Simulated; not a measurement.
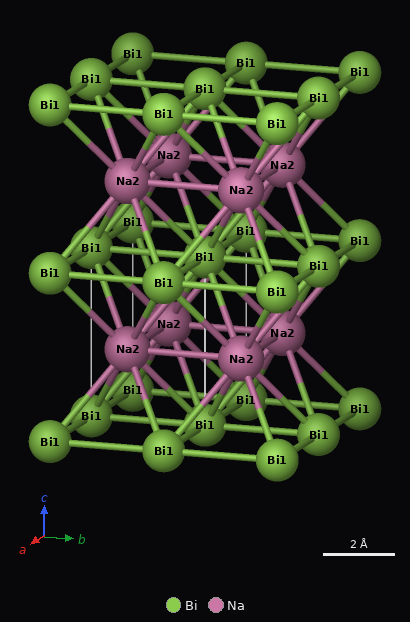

*The structure (ball-and-stick view of the cell of the calculation, repeated 2 × 2 × 2, seen slightly off an axis; atoms are numbered from 1 in the order of the input). An atom can appear more than once, as a periodic image.*

Single-point calculation, with input and output: NaBi

NaBi (2 atoms in the cell), computed with DFT, PBE, dispersion d3bj, plane waves, PAW, spin-orbit coupling.

The structure derives from a Materials Project entry. Figures and captions count atoms from 1; the log counts them from 0 in places.

Input file:
```yaml
crystal:
  lattice:
    - [3.4052041013, 0.0, 0.0]
    - [0.0, 3.4052041013, 0.0]
    - [0.0, 0.0, 4.8671393079]
  atoms:
    - { symbol: Bi, position: [0.0, 0.0, 0.0] }
    - { symbol: Na, position: [0.5, 0.5, 0.5] }
basis:
  ecutwfc: 420
  ecutrho_ratio: 12
kpoints:
  mp_grid: { grid: [8, 8, 6] }
hamiltonian:
  xc: pbe
  dispersion: d3bj
scf:
  occupations: { method: gaussian, width: 0.05 }
output:
  forces: true
  stress: true
magnetization:
  noncollinear: true
  spin_orbit: true
```

Hardware: 4 threads of Intel Xeon (Granite Rapids), 32 GiB of memory available, shared host.

Run as:
```bash
dft run input.yaml --threads 4 --pin off --max-ram 9216MiB --backend cpu --events-out ev --progress --plain --runs-dir out
```

Log:
```
Engine: dft, x86_64-unknown-linux-gnu
Pseudopotentials: kind: paw_fr
Pseudopotential: Bi, paw_fr, valence charge 15, recommended cutoff 420 eV (normal), Bi.paw#standard-fr
Pseudopotential: Na, paw_fr, valence charge 9, recommended cutoff 420 eV (normal), Na.paw#standard-fr
Functional definition: PBE
  parameter kappa = 0.804
  parameter beta = 0.06672455060314922
  exchange = pbe_x(kappa = kappa, mu = beta*pi^2/3)
  correlation = pbe_c(beta = beta)
non-collinear run that drives no moment, with spin-orbit: no starting moment large enough to seed its density (crystal.atoms[].spin), no starting occupations that ask for one, no magnetisation constraint and no magnetic field, so the semilocal B_xc is pinned to zero
Crystal: 2 atoms, lattice volume = 56.436 Å³
Basis set: ecut = 420 eV, 1093 PW (Γ), exchange–correlation on 80×80×120 points (8 copies of the dense FFT grid, shifted against one another)
Bands: 32, of which v1, the nominal top of the filled ones, is band 24 counted from 1 (23 counted from 0)
Symmetry: 16 space group operations + 16 with time reversal
Magnetic group: BNS 123.340 (UNI 1000), of the structure as read, at distance tolerance 3.8e-5 Å
k-points: 60 of 384
Projection manifold: j_resolved (fully-relativistic pseudo-atomic orbitals)
Non-local potential: Bi, projectors of the file, l = 0: 2, l = 1: 4, l = 2: 4, l = 3: 4
Non-local potential: Na, projectors of the file, l = 0: 3, l = 1: 4, l = 2: 2
PAW form: soft (Blöchl's): semilocal exchange-correlation on the pseudo side does not see the compensation charge
PAW one-centre angular grid: Bi, 590 points (default); XC on 96 Gauss nodes
PAW one-centre angular grid: Na, 110 points (default); XC on 185 of its mesh's 2595 points in the sphere
Initial density: superposition of atomic densities (chi_scale 0.1, normalization cell, long waves kept (reshape's long-wave potential 0.00 eV rms))
Initial wavefunctions: pseudopotential atomic-orbital guess
Functional: x = pbe(κ = 0.804, μ = 0.2195149727645171), c = pbe(β = 0.06672455060314922)
SCF iter   1: F=—  HF=-13926.766757 eV  |F-HF|=—  |Δ(HF+E_count)|=         —  Δρ=4.11e-2  dr2=1.31e0  dr2_m=0.00e0 (ungated)  ethr=3.10e-3  |M|=0.00e0 ∫|m|=0.00e0 μB  |m|>n=0.0e0 m-floor=0.0e0 τ_xc=0.0e0  β_m=0.30  ⟨swp⟩=9.1  Hψ=5444  notcnv=0  defer=16
preconditioner: auto → Kerker (q_TF=auto, 2.366 Å⁻¹)  [metal: Δε(μ)=0.026 eV  Ē_g=8.860 eV  σ=0.050 eV  W_gap=0.27  n_scr=14 (ndim 8)  ℏωp=12.1 eV  f_vac=0.000  D(μ)=0.70/eV (n_scr^D=2)]
spin=Noncollinear: Kerker preconditioning applied to the charge; magnetization (m_x, m_y, m_z) channels mix plain (no charge-response kernel on spin).
SCF iter   2: F=—  HF=-13926.507315 eV  |F-HF|=—  |Δ(HF+E_count)|=   2.59e-1  Δρ=2.77e-2  dr2=7.74e-1  dr2_m=0.00e0 (ungated)  ethr=3.10e-3  |M|=0.00e0 ∫|m|=0.00e0 μB  |m|>n=0.0e0 m-floor=0.0e0 τ_xc=0.0e0  β_m=0.62  ⟨swp⟩=2.0  Hψ=1299  notcnv=0  defer=190
preconditioner: auto → none  [insulator: Δε(μ)=0.169 eV  Ē_g=8.960 eV  σ=0.050 eV  W_gap=0.52  n_scr=14 (ndim 8)  ℏωp=12.1 eV  f_vac=0.000  D(μ)=1.03/eV (n_scr^D=2)  ε∞_Penn≈2.8]
SCF iter   3: F=—  HF=-13926.202740 eV  |F-HF|=—  |Δ(HF+E_count)|=   3.05e-1  Δρ=4.78e-3  dr2=3.19e-2  dr2_m=0.00e0 (ungated)  ethr=3.10e-3  |M|=0.00e0 ∫|m|=0.00e0 μB  |m|>n=0.0e0 m-floor=0.0e0 τ_xc=0.0e0  β_m=0.59  ⟨swp⟩=3.1  Hψ=1839  notcnv=0  defer=194
SCF iter   4: F=—  HF=-13926.192776 eV  |F-HF|=—  |Δ(HF+E_count)|=   9.96e-3  Δρ=1.77e-3  dr2=1.81e-3  dr2_m=0.00e0 (ungated)  ethr=1.33e-4  |M|=0.00e0 ∫|m|=0.00e0 μB  |m|>n=0.0e0 m-floor=0.0e0 τ_xc=0.0e0  β_m=0.75  ⟨swp⟩=2.5  Hψ=1494  notcnv=0  defer=200
SCF iter   5: F=—  HF=-13926.193191 eV  |F-HF|=—  |Δ(HF+E_count)|=   4.15e-4  Δρ=4.77e-4  dr2=8.06e-5  dr2_m=0.00e0 (ungated)  ethr=7.53e-6  |M|=0.00e0 ∫|m|=0.00e0 μB  |m|>n=0.0e0 m-floor=0.0e0 τ_xc=0.0e0  β_m=0.71  ⟨swp⟩=2.0  Hψ=1589  notcnv=0  defer=200
SCF iter   6: F=—  HF=-13926.193175 eV  |F-HF|=—  |Δ(HF+E_count)|=   1.64e-5  Δρ=7.37e-5  dr2=3.87e-6  dr2_m=0.00e0 (ungated)  ethr=3.36e-7  |M|=0.00e0 ∫|m|=0.00e0 μB  |m|>n=0.0e0 m-floor=0.0e0 τ_xc=0.0e0  β_m=0.73  ⟨swp⟩=2.0  Hψ=1545  notcnv=0  defer=200
SCF iter   7: F=—  HF=-13926.193175 eV  |F-HF|=—  |Δ(HF+E_count)|=   2.16e-9  Δρ=1.35e-5  dr2=1.02e-7  dr2_m=0.00e0 (ungated)  ethr=1.61e-8  |M|=0.00e0 ∫|m|=0.00e0 μB  |m|>n=0.0e0 m-floor=0.0e0 τ_xc=0.0e0  β_m=0.79  ⟨swp⟩=2.0  Hψ=1339  notcnv=0  defer=200
SCF iter   8: F=-13926.193175 eV  HF=-13926.193175 eV  |F-HF|=1.94e-9  |Δ(HF+E_count)|=   6.20e-8  Δρ=2.19e-6  dr2=6.94e-9  dr2_m=0.00e0 (ungated)  ethr=4.17e-10  |M|=0.00e0 ∫|m|=0.00e0 μB  |m|>n=0.0e0 m-floor=0.0e0 τ_xc=0.0e0  ⟨swp⟩=4.3  Hψ=2839  notcnv=0
SCF 1 converged in 8 iterations: F = -13926.193175 eV  dr2 = 6.94e-9
  greatest PAW one-centre occupation: 0.999 electrons in one spin orbital (limit 2), on the Na atom at site 1 (counted from 0), in its partial waves of l = 0
```

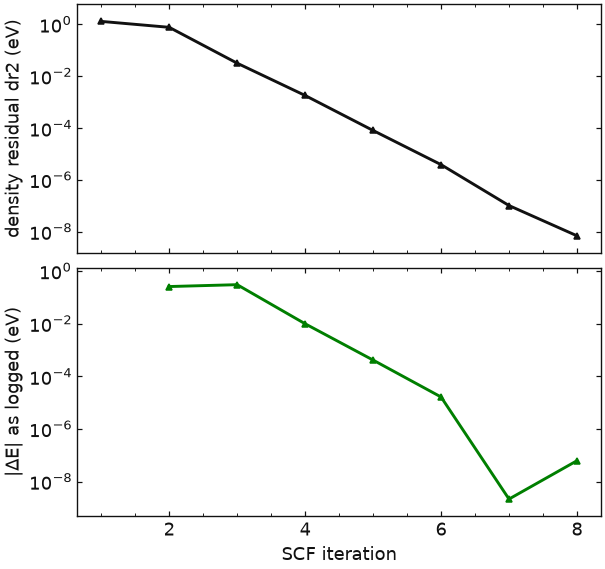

*Convergence of the self-consistent field: density residual dr2 and size of the energy change against the SCF iteration.*

The residual falls at every step.

```
SCF converged after 8 iterations
Magnetization: |M| = 0.0000 μB,  M = (+0.0000, +0.0000, +0.0000) μB
Absolute magnetization: 0.0000 μB (∫|m|)
  site 0: m = (+0.0000, +0.0000, +0.0000) μB, |m| = 0.0000 μB  (R = 1.40 Å)
  site 1: m = (+0.0000, +0.0000, +0.0000) μB, |m| = 0.0000 μB  (R = 1.40 Å)
Free energy (F): -13926.193175 eV
Harris-Foulkes:  -13926.193175 eV  (|F-HF|=1.94e-9)
Internal energy: -13926.191731 eV  (E = F + TS)
E sigma→0 (E₀):  -13926.192453 eV
Entropy (-TS):   -0.001444 eV (-0.722 meV/atom)
Fermi energy:    7.943300 eV
--- Per-component energies (eV) ---
  E_band       = -317.291290
  E_kinetic    = 425.572734
  E_local      = -2782.122201  (includes V_loc(G=0)·N_el)
  E_nonlocal   = 674.925027
  E_hartree    = 943.314763
  E_xc         = -190.871332
  E_vxc        = -195.000000  (∫ρ·V_xc dr)
  E_paw        = -10969.226551  (= ΣΔE_a)
  E_vpaw       = -327.295255  (= ΣTr[D̂ρ^β])
  E_aug_tail   = 0.000014  (compensation charges beyond the density's cutoff)
  E_ewald      = -2027.094464
  E_disp       = -0.689721  (pairwise vdW)
  E_smearing   = -0.001444  (= −TS)
  E_closure    = -0.000000  (closes the sum)
  Σ components = -13926.193175   (vs F -13926.193175, Δ=0.00e0)
--- Forces (eV/Å), atoms counted from 1 ---
  atom   1  Bi    -0.00000000    -0.00000000     0.00000000
  atom   2  Na     0.00000000     0.00000000     0.00000000
  max |Σ_I F_I| component: 4.26e-29 eV/Å
--- Stress (GPa, compression-positive) ---
       -0.114569       0.000000       0.000000
        0.000000      -0.114569       0.000000
        0.000000       0.000000      -1.712410
  P = ⅓ Tr σ = -0.6472 GPa (-6.472 kbar)
```

Results in brief:

- outcome: converged
- space group (tolerance 0.01 Å): P4/mmm (123)
- electrons treated: 24
- free energy: −13926.1932 eV
- Fermi energy: 7.943 eV
- net moment of the cell: 0.00 μB
- integrated absolute moment: 0.00 μB
- pressure: −0.65 GPa
- largest force (length of the vector): under 0.001 eV/Å
- wall time: 2.3 s (CPU time 7.9 s)
- peak memory: 0.74 GiB

Notes:

Settings chosen away from the usual ones: basis.ecutrho_ratio = 12, hamiltonian.dispersion = "d3bj".
